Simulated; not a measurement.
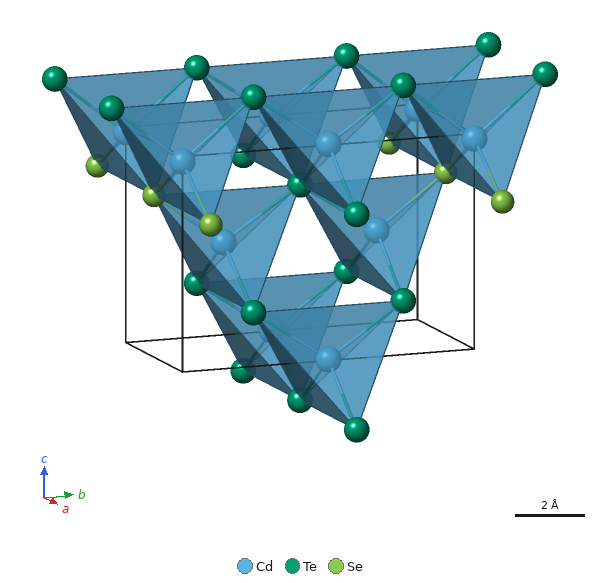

Fig. 1: The input geometry (polyhedral view of the cell of the calculation, seen slightly off an axis; polyhedra are completed across the faces of the cell). An atom can appear more than once, as a periodic image.

Single-point calculation of Cd4Te3Se

The run: single-point calculation of Cd4Te3Se (8 atoms in the cell). Method and program: DFT PBE, scalar-relativistic, plane waves, PAW, no spin polarisation.

The structure derives from a Materials Project entry.

Input
```yaml
crystal:
  lattice:
    - [4.57194495, 0.0, 0.0]
    - [0.0, 9.1540774, 0.0]
    - [0.0, 0.0, 6.43103698]
  atoms:
    - { symbol: Cd, position: [0.0, 0.0, 0.97768727] }
    - { symbol: Cd, position: [0.5, 0.76249896, 0.50900663] }
    - { symbol: Cd, position: [0.0, 0.5, 0.00597738] }
    - { symbol: Cd, position: [0.5, 0.23750104, 0.50900663] }
    - { symbol: Te, position: [0.0, 0.75668055, 0.24977569] }
    - { symbol: Te, position: [0.5, 0.5, 0.74712319] }
    - { symbol: Te, position: [0.0, 0.24331945, 0.24977569] }
    - { symbol: Se, position: [0.5, 0.0, 0.75164853] }
basis:
  ecutwfc: 500
  fft_grid_basis: typed
kpoints:
  mp_grid: { grid: [6, 4, 4] }
hamiltonian:
  xc: pbe
  pseudopotentials: { kind: paw }
scf:
  occupations: { method: gaussian, width: 0.05 }
output:
  forces: true
  stress: true
  eigenvalues: true
  bader: true
  write_density: true
  volumetric_format: npy
  elf: true
```

Machine: 2 threads of Arm Neoverse N1, 98 GiB of memory available, shared host.

Run as:
```bash
dft run input.yaml --threads 2 --pin off --max-ram 4096MiB --backend cpu --events-out ev --progress --plain --runs-dir out
```

What the program printed
```
Engine: dft, aarch64-unknown-linux-gnu
Pseudopotentials: kind: paw
Pseudopotential: Cd, paw, valence charge 20, recommended cutoff 420 eV (normal), Cd.paw
Pseudopotential: Te, paw, valence charge 16, recommended cutoff 420 eV (normal), Te.paw
Pseudopotential: Se, paw, valence charge 16, recommended cutoff 420 eV (normal), Se.paw
Functional definition: PBE
  parameter kappa = 0.804
  parameter beta = 0.06672455060314922
  exchange = pbe_x(kappa = kappa, mu = beta*pi^2/3)
  correlation = pbe_c(beta = beta)
Crystal: 8 atoms, lattice volume = 269.151 Å³
Basis set: ecut = 500 eV, 6855 PW (Γ), exchange–correlation on 72×144×96 points (8 copies of the dense FFT grid, shifted against one another)
Bands: 87, of which v1, the nominal top of the filled ones, is band 72 counted from 1 (71 counted from 0)
Symmetry: 4 space group operations
Space group: Pmm2 (ITA 25), of the structure as read, at distance tolerance 6.5e-5 Å
k-points: 36 of 96 (time reversal used)
Non-local potential: Cd, projectors of the file, l = 0: 3, l = 1: 2, l = 2: 2, l = 3: 1
Non-local potential: Te, projectors of the file, l = 0: 2, l = 1: 2, l = 2: 2, l = 3: 2
Non-local potential: Se, projectors of the file, l = 0: 2, l = 1: 2, l = 2: 3, l = 3: 1
PAW form: soft (Blöchl's): semilocal exchange-correlation on the pseudo side does not see the compensation charge
PAW one-centre angular grid: Cd, 590 points (default); XC on 64 Gauss nodes
PAW one-centre angular grid: Te, 590 points (default); XC on 64 Gauss nodes
PAW one-centre angular grid: Se, 590 points (default); XC on 64 Gauss nodes
Initial density: superposition of atomic densities (neutral atoms: chi_scale 0, normalization atom), corrected by the library's trained network
Initial wavefunctions: pseudopotential atomic-orbital guess
Functional: x = pbe(κ = 0.804, μ = 0.2195149727645171), c = pbe(β = 0.06672455060314922)
SCF iter   1: F=—  HF=-59430.737041 eV  |F-HF|=—  |Δ(HF+E_count)|=         —  Δρ=1.33e-3  dr2=1.14e-2  ethr=1.77e-3  ⟨swp⟩=6.4  Hψ=11736  notcnv=0  defer=60
preconditioner: auto → Resta (q_TF=auto, 2.458 Å⁻¹)  ε∞=3.9  [insulator: Δε(μ)=0.490 eV  Ē_g=11.271 eV  σ=0.050 eV  W_gap=1.00  n_scr=64 (ndim 8)  ℏωp=19.2 eV  f_vac=0.201  D(μ)=0.00/eV (n_scr^D=0)  ε∞_Penn≈3.9]
SCF iter   2: F=—  HF=-59430.736349 eV  |F-HF|=—  |Δ(HF+E_count)|=   6.92e-4  Δρ=7.56e-4  dr2=3.44e-3  ethr=7.92e-6  ⟨swp⟩=2.2  Hψ=5008  notcnv=0  defer=158
SCF iter   3: F=—  HF=-59430.736160 eV  |F-HF|=—  |Δ(HF+E_count)|=   1.89e-4  Δρ=3.04e-4  dr2=2.37e-4  ethr=2.39e-6  ⟨swp⟩=2.0  Hψ=4078  notcnv=0  defer=158
SCF iter   4: F=—  HF=-59430.736203 eV  |F-HF|=—  |Δ(HF+E_count)|=   4.31e-5  Δρ=1.16e-4  dr2=6.19e-5  ethr=1.64e-7  ⟨swp⟩=2.1  Hψ=4807  notcnv=0  defer=158
SCF iter   5: F=—  HF=-59430.736469 eV  |F-HF|=—  |Δ(HF+E_count)|=   2.66e-4  Δρ=4.57e-5  dr2=1.23e-5  ethr=4.30e-8  ⟨swp⟩=2.1  Hψ=4520  notcnv=0  defer=158
SCF iter   6: F=—  HF=-59430.736477 eV  |F-HF|=—  |Δ(HF+E_count)|=   8.43e-6  Δρ=1.37e-5  dr2=7.52e-7  ethr=8.51e-9  ⟨swp⟩=2.0  Hψ=4811  notcnv=0  defer=158
SCF iter   7: F=—  HF=-59430.736479 eV  |F-HF|=—  |Δ(HF+E_count)|=   1.68e-6  Δρ=6.38e-6  dr2=1.12e-7  ethr=5.22e-10  ⟨swp⟩=2.0  Hψ=4811  notcnv=0  defer=158
SCF iter   8: F=-59430.736479 eV  HF=-59430.736479 eV  |F-HF|=1.32e-8  |Δ(HF+E_count)|=   1.17e-7  Δρ=2.29e-6  dr2=2.04e-8  ethr=6.94e-11  ⟨swp⟩=11.1  Hψ=14793  notcnv=0
SCF 1 converged in 8 iterations: F = -59430.736479 eV  dr2 = 2.04e-8
  greatest PAW one-centre occupation: 1.000 electrons in one spin orbital (limit 2), on the Cd atom at site 2 (counted from 0), in its partial waves of l = 0
SCF converged after 8 iterations
Free energy (F): -59430.736479 eV
Harris-Foulkes:  -59430.736479 eV  (|F-HF|=1.32e-8)
Internal energy: -59430.736479 eV  (E = F + TS)
E sigma→0 (E₀):  -59430.736479 eV
Fermi energy:    7.318374 eV
--- Per-component energies (eV) ---
  E_band       = -3315.818698
  E_kinetic    = 2679.084743
  E_local      = -23029.350722  (includes V_loc(G=0)·N_el)
  E_nonlocal   = -1392.871212
  E_hartree    = 11403.756841
  E_xc         = -1183.142065
  E_vxc        = -1295.878339  (∫ρ·V_xc dr)
  E_paw        = -32232.887189  (= ΣΔE_a)
  E_vpaw       = -3084.314529  (= ΣTr[D̂ρ^β])
  E_aug_tail   = -0.000300  (compensation charges beyond the density's cutoff)
  E_ewald      = -15675.326575
  E_smearing   = -0.000000  (= −TS)
  E_closure    = -0.000000  (closes the sum)
  Σ components = -59430.736479   (vs F -59430.736479, Δ=0.00e0)
--- Forces (eV/Å), atoms counted from 1 ---
  atom   1  Cd     0.00000000     0.00000000    -0.01965407
  atom   2  Cd     0.00000000    -0.01030934    -0.01083216
  atom   3  Cd     0.00000000     0.00000000     0.01258642
  atom   4  Cd     0.00000000     0.01030934    -0.01083216
  atom   5  Te     0.00000000     0.00979149    -0.00202765
  atom   6  Te     0.00000000     0.00000000     0.00997970
  atom   7  Te     0.00000000    -0.00979149    -0.00202765
  atom   8  Se     0.00000000     0.00000000     0.02281461
  max |Σ_I F_I| component: 7.03e-6 eV/Å
--- Stress (GPa, compression-positive) ---
        0.995706       0.000000       0.000000
        0.000000       1.005685       0.000000
        0.000000       0.000000       1.033104
  P = ⅓ Tr σ = 1.0115 GPa (10.115 kbar)
--- Band table (eV; the first three rows and the last of 36) ---
  k-point 0: bands = ["-94.9519", "-94.9380", "-94.9380", "-94.9302", "-56.0245", "-56.0195", "-56.0059", "-56.0059", "-56.0049", "-56.0049", "-56.0014", "-55.9933", "-55.9894", "-55.9889", "-55.9889", "-55.9888", "-39.9251", "-39.9216", "-39.9162", "-39.9110", "-39.9069", "-28.8573", "-28.8571", "-28.8552", "-28.8552", "-28.8521", "-28.8517", "-28.8482", "-28.8479", "-28.8453", "-28.8412", "-28.8411", "-28.8411", "-28.8358", "-28.8331", "-28.8269", "-5.3716", "-3.8075", "-3.5512", "-3.4521", "-1.0983", "-1.0943", "-1.0913", "-1.0138", "-1.0055", "-1.0026", "-1.0011", "-0.9367", "-0.9241", "-0.9208", "-0.8517", "-0.8467", "-0.8363", "-0.8357", "-0.8297", "-0.8266", "-0.7978", "-0.6102", "-0.5835", "-0.4010", "2.9281", "3.4231", "3.4652", "4.9939", "5.0100", "5.1473", "5.2306", "6.0975", "6.4259", "6.9845", "6.9980", "7.0646", "7.5721", "9.7032", "9.8672", "10.2057", "10.3582", "11.9096", "11.9296", "11.9390", "12.1695", "12.3425", "12.7840", "12.9808", "13.0711", "13.1697", "14.8222"]
  k-point 1: bands = ["-94.9519", "-94.9380", "-94.9380", "-94.9302", "-56.0245", "-56.0195", "-56.0059", "-56.0059", "-56.0049", "-56.0049", "-56.0014", "-55.9933", "-55.9894", "-55.9889", "-55.9889", "-55.9888", "-39.9251", "-39.9216", "-39.9162", "-39.9110", "-39.9069", "-28.8573", "-28.8571", "-28.8552", "-28.8552", "-28.8521", "-28.8517", "-28.8482", "-28.8479", "-28.8453", "-28.8412", "-28.8411", "-28.8411", "-28.8358", "-28.8331", "-28.8269", "-5.3640", "-3.7617", "-3.5498", "-3.4983", "-1.0789", "-1.0734", "-1.0515", "-1.0221", "-1.0133", "-1.0122", "-1.0074", "-0.9503", "-0.9464", "-0.9279", "-0.8497", "-0.8370", "-0.8275", "-0.8267", "-0.8266", "-0.8240", "-0.8022", "-0.5956", "-0.5520", "-0.5469", "3.0156", "3.0886", "3.3701", "5.3168", "5.3878", "5.5969", "5.6906", "5.7761", "6.1145", "6.4425", "6.6781", "6.7560", "8.8358", "9.4188", "9.7461", "9.8902", "10.1858", "11.2903", "12.1523", "12.2642", "12.4239", "12.4915", "12.6940", "12.8279", "13.7288", "13.7960", "14.8419"]
  k-point 2: bands = ["-94.9519", "-94.9380", "-94.9380", "-94.9302", "-56.0245", "-56.0195", "-56.0059", "-56.0059", "-56.0049", "-56.0049", "-56.0014", "-55.9933", "-55.9894", "-55.9889", "-55.9889", "-55.9888", "-39.9251", "-39.9216", "-39.9162", "-39.9110", "-39.9069", "-28.8573", "-28.8571", "-28.8552", "-28.8552", "-28.8521", "-28.8517", "-28.8482", "-28.8479", "-28.8453", "-28.8412", "-28.8411", "-28.8411", "-28.8358", "-28.8331", "-28.8269", "-5.3564", "-3.6824", "-3.5783", "-3.5485", "-1.0515", "-1.0431", "-1.0270", "-1.0229", "-1.0104", "-1.0045", "-1.0044", "-0.9937", "-0.9387", "-0.9300", "-0.8444", "-0.8287", "-0.8199", "-0.8194", "-0.8137", "-0.8111", "-0.8056", "-0.7986", "-0.5439", "-0.5073", "2.7279", "2.8260", "4.3222", "4.5119", "5.5765", "5.7569", "6.1462", "6.1606", "6.2666", "6.3425", "6.3619", "6.4594", "8.7025", "9.1090", "9.9616", "10.0422", "10.4066", "10.5979", "12.4206", "12.5121", "12.5243", "12.5331", "13.4234", "13.5284", "13.8309", "13.8515", "13.9230"]
  k-point 35: bands = ["-94.9519", "-94.9380", "-94.9380", "-94.9302", "-56.0245", "-56.0195", "-56.0059", "-56.0059", "-56.0049", "-56.0049", "-56.0015", "-55.9933", "-55.9894", "-55.9889", "-55.9889", "-55.9888", "-39.9251", "-39.9216", "-39.9163", "-39.9110", "-39.9069", "-28.8572", "-28.8572", "-28.8554", "-28.8554", "-28.8519", "-28.8517", "-28.8476", "-28.8475", "-28.8451", "-28.8414", "-28.8413", "-28.8410", "-28.8359", "-28.8333", "-28.8265", "-5.2652", "-3.4988", "-3.4864", "-3.4551", "-1.0252", "-1.0136", "-1.0066", "-1.0010", "-0.9928", "-0.9818", "-0.9812", "-0.9647", "-0.8505", "-0.8489", "-0.8432", "-0.8423", "-0.8408", "-0.8266", "-0.8264", "-0.8119", "-0.5369", "-0.4234", "-0.4053", "-0.3878", "2.8404", "2.9428", "3.0265", "3.0634", "4.8353", "5.0453", "5.1189", "5.2025", "5.6706", "5.7777", "5.9126", "5.9751", "10.1276", "10.1401", "10.4002", "10.4743", "11.6181", "11.7716", "11.9183", "12.0819", "13.0125", "13.0631", "13.1374", "13.1963", "14.0466", "14.3263", "14.3986"]
--- Bader charges: 8 sites ---
  site symbol  charge [e]  shift [e]
     0     Cd      0.6252     0.0013
     1     Cd      0.5687     0.0011
     2     Cd      0.5101     0.0009
     3     Cd      0.5687     0.0011
     4     Te     -0.5160     0.0009
     5     Te     -0.5204     0.0007
     6     Te     -0.5160     0.0009
     7     Se     -0.7203     0.0020
  estimated error of the sums over rays = 3.3e-4 e
```

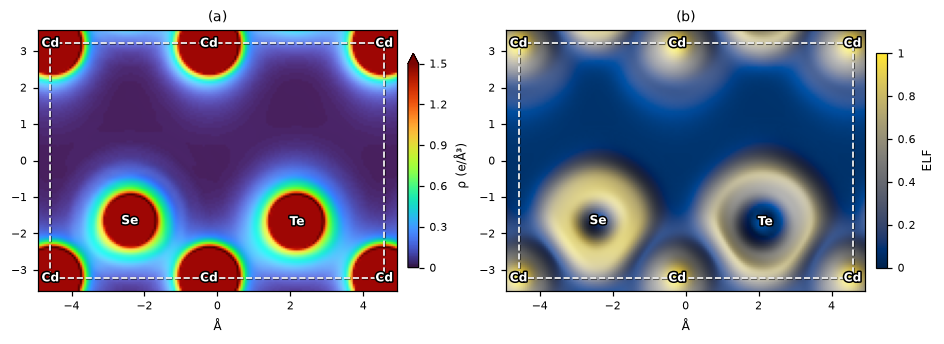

Fig. 2: (a) valence electron density; (b) electron localisation function on the (100) plane of the conventional cell. Cd–Se (2.68 Å): ρ is about 0.35 e/Å³ halfway; the ELF peaks at about 0.80 in the valence shell of Se, 0.9 Å from its nucleus, and drops to about 0.15 between the two atoms. Cd–Te (2.85 Å): ρ at the midpoint is about 0.33 e/Å³; the ELF peaks at about 0.65 in the valence shell of Te, 1.2 Å from its nucleus, and drops to about 0.15 between the two atoms. Away from the nuclei the density in this plane falls to 0.007 e/Å³ at its lowest. The strong features right at Cd lie inside the PAW spheres (semicore, d or f shells) and say nothing about bonding. In a PAW calculation such maps are meaningful between the atoms, not at the nuclei.

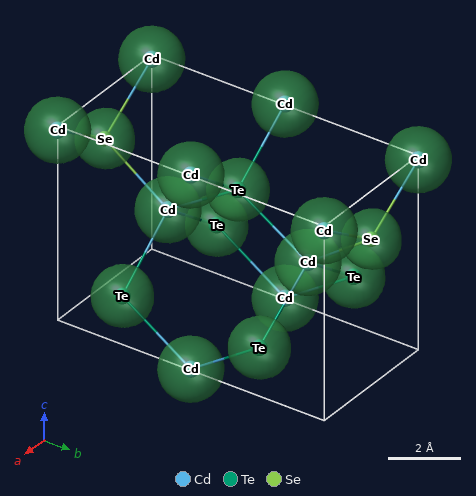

Fig. 3: Isosurface of the valence electron density at 0.8 e/Å³ (green), seen at an oblique angle. Sticks mark near contacts. The outline is the cell set on symmetry axes. At this value the density breaks into separate islands; it holds about 75 % of the electrons treated as valence (semicore included). It is pinched off along the Cd–Se (2.68 Å) and Cd–Te (2.82 Å) contacts. On the grid the lowest density along these lines, outside the cores, is 0.35 e/Å³ (Cd–Se, 2.68 Å) and 0.33 e/Å³ (Cd–Te, 2.82 Å).

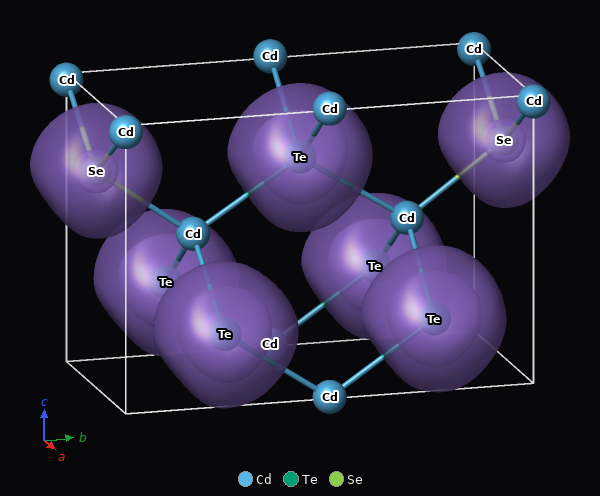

Fig. 4: Isosurface of the ELF at 0.55 (purple), seen slightly off an axis. Core shells and regions of very low density are left out. Sticks mark near contacts. The outline is the cell set on symmetry axes. Along the contacts the grid gives the following. Cd–Se (2.68 Å): the ELF peaks at about 0.80 in the valence shell of Se, 0.9 Å from its nucleus, and drops to about 0.15 between the two atoms. Cd–Te (2.82 Å): the ELF is about 0.50 at the midpoint.

Key numbers

```csv
quantity,value
outcome,converged
space group (tolerance 0.01 Å),Pmm2 (25)
electrons treated,144
free energy,−59430.7365 eV
Fermi energy,7.318 eV
gap on the k-point mesh,0.51 eV
pressure,1.01 GPa
largest force (length of the vector),0.023 eV/Å
wall time,2.6 min (CPU time 5.2 min)
peak memory,1.1 GiB
```
